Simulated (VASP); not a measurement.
# ZrO2: O into a neighbouring O vacancy, part 3 of 7

How hard is this move in ZrO2: O into a neighbouring O vacancy? Both ends are relaxed first, then a band of images between them. The start is a cell from a database of measured crystal structures.

VASP 6.6.1; PBEsol; plane waves and PAW (Zr_sv, O).

So far. Step 2 (Relax the host): The run ended after 8 ionic steps, 0.014 eV below its first step, once forces and stress met EDIFFG = -0.03.

## (3) Relax the start (continued)

OUTCAR, selected parts (step 3):

```text
NELECT = 376

 ion  position               nearest neighbor table
   1  0.585  0.495  0.369-  23 2.07  32 2.12  28 2.19  36 2.20  44 2.23  41 2.23  12 3.31   5 3.42
                            14 3.43   9 3.43   7 3.45  13 3.45  10 3.54
   2  0.086  0.992  0.366-  17 2.02  22 2.06  33 2.12  29 2.16  37 2.23  45 2.26  40 2.28  11 3.29
                            13 3.44   8 3.46   6 3.46  14 3.47  10 3.49   9 3.52
   3  0.085  0.493  0.867-  18 2.04  21 2.05  34 2.14  30 2.15  38 2.18  43 2.21  46 2.26  10 3.34
                            16 3.41   7 3.43  15 3.45   5 3.45  11 3.53  12 3.58
   4  0.584  0.995  0.868-  20 2.06  19 2.06  31 2.16  35 2.16  39 2.17  42 2.20  47 2.26   9 3.39
                            15 3.42  16 3.43   6 3.45   8 3.46  12 3.51  11 3.55
   5  0.872  0.754  0.838-  20 2.07  17 2.10  38 2.13  32 2.13  25 2.16  44 2.22  43 2.27  13 3.35
                             1 3.42  10 3.42   9 3.43   3 3.45  16 3.47  15 3.53
   6  0.373  0.257  0.841-  21 2.04  24 2.14  39 2.16  33 2.17  45 2.24  42 2.28  14 3.32  10 3.41
                             4 3.45   9 3.45   2 3.46  15 3.49  16 3.56
   7  0.373  0.755  0.338-  22 2.04  19 2.09  36 2.15  34 2.16  27 2.17  41 2.19  46 2.25  15 3.35
                            12 3.41   3 3.43  11 3.44   1 3.45  14 3.46  13 3.54
   8  0.878  0.258  0.342-  18 2.04  23 2.08  26 2.13  37 2.14  35 2.17  40 2.21  47 2.29  16 3.32
                            11 3.42  12 3.44   2 3.46   4 3.46  13 3.47  14 3.57
   9  0.413  0.501  0.624-  31 2.10  40 2.11  24 2.13  44 2.16  20 2.17  36 2.20  33 2.25   4 3.39
                            13 3.41  15 3.43   5 3.43   1 3.43   6 3.45   2 3.52
  10  0.918  0.006  0.633-  25 2.05  30 2.07  21 2.13  45 2.16  41 2.20  37 2.23  32 2.28   3 3.34
                             6 3.41   5 3.42  16 3.44  14 3.46   2 3.49   1 3.54
  11  0.914  0.510  0.135-  29 2.02  26 2.05  42 2.12  22 2.14  46 2.21  35 2.26  38 2.28   2 3.29
                             8 3.42   7 3.44  13 3.47  15 3.47   3 3.53   4 3.55
  12  0.419  0.012  0.139-  27 2.01  28 2.05  23 2.10  47 2.16  43 2.19  34 2.24  39 2.27   1 3.31
                             7 3.41   8 3.44  14 3.45  16 3.48   4 3.51   3 3.58  15 3.88
  13  0.124  0.243  0.156-  28 2.03  25 2.04  46 2.11  17 2.16  40 2.18  35 2.22  36 2.23   5 3.35
                             9 3.41   2 3.44   1 3.45   8 3.47  11 3.47   7 3.54
  14  0.623  0.742  0.158-  24 2.03  29 2.07  47 2.14  41 2.20  34 2.23  37 2.27   6 3.32   1 3.43
                            12 3.45   7 3.46  10 3.46   2 3.47   8 3.57
  15  0.625  0.243  0.658-  27 2.06  30 2.07  19 2.13  44 2.15  42 2.22  33 2.26  38 2.26   7 3.35
                             4 3.42   9 3.43   3 3.45  11 3.47   6 3.49   5 3.53  12 3.88
  16  0.126  0.742  0.660-  31 2.04  26 2.06  45 2.15  43 2.16  18 2.16  39 2.23  32 2.26   8 3.32
                             3 3.41   4 3.43  10 3.44   5 3.47  12 3.48   6 3.56
  17  0.009  0.958  0.121-   2 2.02   5 2.10  13 2.16
  18  0.007  0.454  0.618-   3 2.04   8 2.04  16 2.16
  19  0.506  0.960  0.618-   4 2.06   7 2.09  15 2.13
  20  0.658  0.793  0.798-   4 2.06   5 2.07   9 2.17
  21  0.160  0.291  0.800-   6 2.04   3 2.05  10 2.13
  22  0.161  0.790  0.298-   7 2.04   2 2.06  11 2.14
  23  0.660  0.290  0.301-   1 2.07   8 2.08  12 2.10
[...]
46  0.116  0.460  0.101-  13 2.11  11 2.21   7 2.25   3 2.26
  47  0.614  0.962  0.101-  14 2.14  12 2.16   4 2.26   8 2.29

 Found      8 irreducible k-points:

   k-points           NKPTS =      8   k-points in BZ     NKDIM =      8   number of bands    NBANDS=    222

   dimension x,y,z NGX =    48 NGY =   42 NGZ =   48
   dimension x,y,z NGXF=    96 NGYF=   84 NGZF=   96

   ENCUT  =  400.0 eV  29.40 Ry    5.42 a.u.  15.54 13.89 15.54*2*pi/ulx,y,z

 E-fermi :   5.9958

 k-point     1 :       0.0000    0.0000    0.0000
  band No.  band energies     occupation
    ...
    184       5.1487      2.00000
    185       5.2662      2.00000
    186       5.2783      2.00000
    187       5.4722      2.00000
    188       5.6522      2.00000
    189       9.1684      0.00000
    190       9.5112      0.00000
    191       9.6472      0.00000
    192       9.7261      0.00000
    193       9.8690      0.00000
    ...

 k-point     2 :       0.5000    0.0000   -0.0000
  band No.  band energies     occupation
    ...
    184       5.2327      2.00000
    185       5.3126      2.00000
    186       5.3445      2.00000
    187       5.3970      2.00000
    188       5.4785      2.00000
    189       9.2438      0.00000
    190       9.4751      0.00000
    191       9.6100      0.00000
    192       9.8847      0.00000
    193       9.9081      0.00000
    ...

  Total      -39.1086741    -42.4656820    -42.5047989      2.9689490      0.0431801      1.2543072
  in kB     -111.9032127   -121.5087538   -121.6206806      8.4951724      0.1235530      3.5889992
  external PRESSURE =    -118.3442157 kB  Pullay stress =       0.0000000 kB

  energy-cutoff  :      400.00
  volume of cell :      559.94
      direct lattice vectors                 reciprocal lattice vectors
    -6.000621079  5.208672089  5.258041095     0.000378025  0.095993756  0.095523860
     4.268327192 -5.208672089  5.217402924     0.097822750  0.000000000  0.111638013
     6.000621079  5.208672089 -5.258041095     0.097444726  0.095993756  0.016114153

 POSITION                                       TOTAL-FORCE (eV/Angst)
 -----------------------------------------------------------------------------------
      0.95089      2.54506      3.60114         0.002057      0.000221      0.000236
      5.92744     -2.87120      3.65923         0.002536     -0.003039      0.006165
      6.79423      2.41132     -1.55047         0.005255      0.016286      0.007047
      5.92523      2.39333      3.70721        -0.003948     -0.003519     -0.016117
      3.06462      5.03699      4.13181         0.010251      0.001119     -0.004200
      3.69058      4.90846     -1.15702         0.014338      0.003193     -0.009581
      3.01662     -0.25121      4.11497        -0.005427      0.004766     -0.000084
     -2.07029      4.97267      4.18514        -0.011031     -0.006943     -0.003283
      3.53525      2.83761      1.45600        -0.016957     -0.002713      0.014150
     -1.67869      8.07219      1.51023         0.005772     -0.010691     -0.003878
     -2.52601      2.81112      6.76576         0.002597      0.002612      0.004319
     -1.64449      2.76518      1.55724        -0.001751      0.007751     -0.007241
      1.28758      0.20521      1.09991        -0.027748     -0.004489      0.015907
      0.44156      0.11682      6.45899         0.006082     -0.001358     -0.000421
      1.19628      5.47672      1.09575        -0.003734      0.002630     -0.002970
      6.37674      0.23628      1.05037        -0.000598     -0.000955     -0.006688
      4.75141     -4.29943      4.45627        -0.006431      0.023806      0.025607
      5.63951      0.86873     -0.85603        -0.005971      0.006860      0.009530
      4.70358      0.90488      4.41865        -0.005414      0.003432      0.003535
      4.26571      3.55759      3.32250         0.018139      0.014906      0.022092
      5.09749      3.61695     -1.89571        -0.006024     -0.003020      0.003318
      4.20807     -1.75344      3.41706         0.016763      0.018141     -0.025219
     -0.91317      3.33336      3.55186         0.012115      0.014271     -0.002558
      4.69886      4.42751      0.62155         0.007271     -0.004252     -0.000449
     -0.43271      9.49982      0.76378        -0.007782     -0.012884     -0.008393
      4.64672     -0.83870      0.83335         0.004048     -0.010264     -0.013228
     -0.50235      4.31250      0.85085         0.014354     -0.014577     -0.005312
      0.00205      1.57410      1.98416         0.005941     -0.014721      0.031683
     -0.81650      1.67080      6.99411         0.013691      0.020196      0.000570
     -0.00911      6.93894      1.80883        -0.004169     -0.011498      0.010594
      5.25428      1.81035      1.74007        -0.031872     -0.019827      0.000524
      1.50934      3.91953      5.11185        -0.011976     -0.009593      0.006400
      2.28638      3.84170     -0.13780        -0.001750      0.003526      0.003692
      1.43003     -1.33196      5.14218         0.009456      0.007851     -0.015907
     -3.66634      3.85290      5.15550         0.020081     -0.008982     -0.008046
      2.45975      1.29575      2.67861         0.009912      0.009945     -0.009111
     -2.72872      6.45093      2.73461         0.001067      0.006119      0.020811
      2.33808      6.49595      2.70719         0.009548      0.001133      0.010272
[...]
-----------------------------------------------------------------------------------
    total drift:                                0.003831      0.005677     -0.003743

  FREE ENERGIE OF THE ION-ELECTRON SYSTEM (eV)
  ---------------------------------------------------
  free  energy   TOTEN  =      -487.6018672350 eV

  energy  without entropy=     -487.6018672350  energy(sigma->0) =     -487.60186723

 total charge
# of ion       s       p       d       tot
------------------------------------------
    1        2.192   6.061   1.459   9.712
    2        2.184   6.062   1.408   9.654
    3        2.178   6.056   1.367   9.601
    4        2.181   6.058   1.389   9.628
    5        2.183   6.061   1.396   9.641
    6        2.190   6.057   1.482   9.729
    7        2.178   6.052   1.380   9.609
    8        2.181   6.060   1.386   9.627
    9        2.178   6.054   1.373   9.606
   10        2.178   6.050   1.388   9.617
   11        2.179   6.057   1.379   9.615
   12        2.180   6.056   1.381   9.617
   13        2.181   6.059   1.378   9.618
   14        2.190   6.059   1.452   9.700
   15        2.182   6.057   1.399   9.638
   16        2.182   6.061   1.401   9.644
   17        1.591   3.538   0.000   5.128
   18        1.589   3.525   0.000   5.113
   19        1.587   3.517   0.000   5.105
   20        1.588   3.519   0.000   5.107
   21        1.587   3.505   0.000   5.091
   22        1.588   3.520   0.000   5.107
   23        1.587   3.506   0.000   5.093
   24        1.587   3.513   0.000   5.100
   25        1.588   3.519   0.000   5.107
   26        1.588   3.523   0.000   5.111
   27        1.586   3.509   0.000   5.095
   28        1.588   3.516   0.000   5.103
   29        1.586   3.507   0.000   5.093
   30        1.589   3.525   0.000   5.114
   31        1.589   3.526   0.000   5.115
   32        1.583   3.529   0.000   5.113
   33        1.585   3.519   0.000   5.104
   34        1.581   3.514   0.000   5.095
   35        1.581   3.520   0.000   5.102
   36        1.580   3.508   0.000   5.088
   37        1.581   3.515   0.000   5.097
[...]
--------------------------------------------------
tot         84.045 206.001  22.417 312.464

[... 1 part as in an earlier step ...]

[... 6 further parts left out ...]
```

The steps of the relaxation (22 of 26):

| step | energy less that of the first step (eV) | largest force (eV/Å) |
| --- | --- | --- |
| 1 | 0.0000 | 4.7156 |
| 2 | -1.8091 | 2.1982 |
| 3 | -1.8793 | 1.5329 |
| 5 | -2.3326 | 0.8557 |
| 6 | -2.5041 | 0.5666 |
| 7 | -2.5057 | 0.5506 |
| 8 | -2.5983 | 0.2932 |
| 9 | -2.6113 | 0.2698 |
| 11 | -2.6563 | 0.3018 |
| 12 | -2.6804 | 0.1812 |
| 13 | -2.6805 | 0.1925 |
| 14 | -2.6954 | 0.1287 |
| 15 | -2.6964 | 0.1750 |
| 16 | -2.7041 | 0.1018 |
| 18 | -2.7087 | 0.0873 |
| 19 | -2.7091 | 0.1034 |
| 20 | -2.7115 | 0.0919 |
| 21 | -2.7115 | 0.0812 |
| 22 | -2.7136 | 0.0558 |
| 24 | -2.7149 | 0.0623 |
| 25 | -2.7154 | 0.0630 |
| 26 | -2.7165 | 0.0375 |

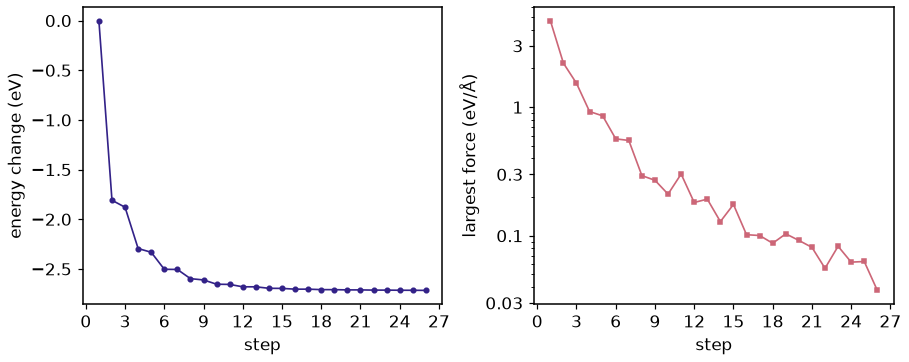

Energy and largest force along the relaxation.

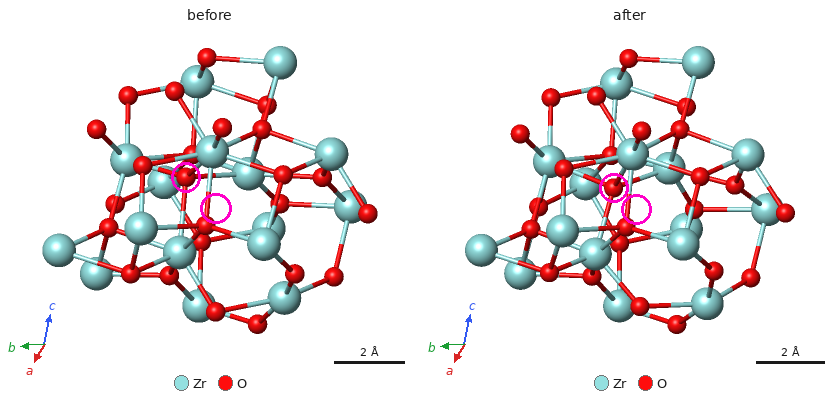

Before and after: the atoms that start within 5 Å of the centre. O41, which moves most, is ringed if it is among them. A ring with no atom in it marks the empty centre.

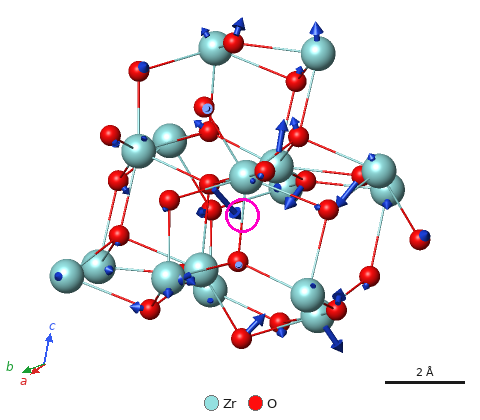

Displacements in the relaxation near the centre, exaggerated; the longest in the cell stands for 0.36 Å. A ring marks the centre wherever it is empty.

The atoms that moved most (Å):

| atom | dx | dy | dz | length |
| --- | --- | --- | --- | --- |
| O41 | -0.348 | 0.006 | -0.070 | 0.355 |
| O28 | -0.051 | -0.123 | 0.201 | 0.241 |
| Zr1 | 0.136 | 0.150 | -0.118 | 0.234 |
| Zr6 | -0.215 | -0.075 | -0.038 | 0.231 |
| O23 | -0.003 | -0.161 | 0.154 | 0.223 |
| O24 | 0.041 | 0.069 | -0.164 | 0.183 |
| Zr14 | 0.065 | -0.084 | 0.142 | 0.177 |
| Zr9 | 0.129 | 0.045 | -0.046 | 0.144 |

Numbers from this step:

| Quantity | Value |
| --- | --- |
| electronic cycles | 240 |
| electrons | 376 |
| free energy (TOTEN) | -487.6019 eV |
| Fermi energy | 5.996 eV |
| gap on the k-mesh | 3.471 eV |
| least direct gap on the k-mesh | 3.516 eV |

The run ended after 26 ionic steps, 2.716 eV below its first step, once the forces on the free atoms met EDIFFG = -0.05.

Measured cost of this study's runs, whether or not they are used above (VASP, PBEsol), all on 6 MPI ranks of Intel Xeon 6975P-C (Granite Rapids), shared host:

| run | formula | atoms | charge | k-mesh | cutoff | runs | wall time |
| --- | --- | --- | --- | --- | --- | --- | --- |
| cell relaxation | ZrO2 | 12 | 0 | 3×3×3 | 520 eV | 1 | 32 s |
| relaxation of atoms | Zr16O31 | 47 | +2 | 2×2×2 | 400 eV | 2 | 23 to 25 min each |
| nudged elastic band | Zr16O31 | 47 | +2 | 2×2×2 | 400 eV | 1 | 28 min |

[end of part 3 of 7]

[Lines on the potential files, build, host, timing and source positions are cut from VASP's logs without a mark.]

[Logs are printed without paths, hosts, clocks, repeated set-up lines and the standing remarks that a program may print on its own settings, such as how far it seeks lower states.]

[Hosts, paths, dates, database ids (printed as entryN), source tags and the programs' standing remarks are cut or masked in the printed files.]

[Runs that stopped without an error message from VASP are left out.]
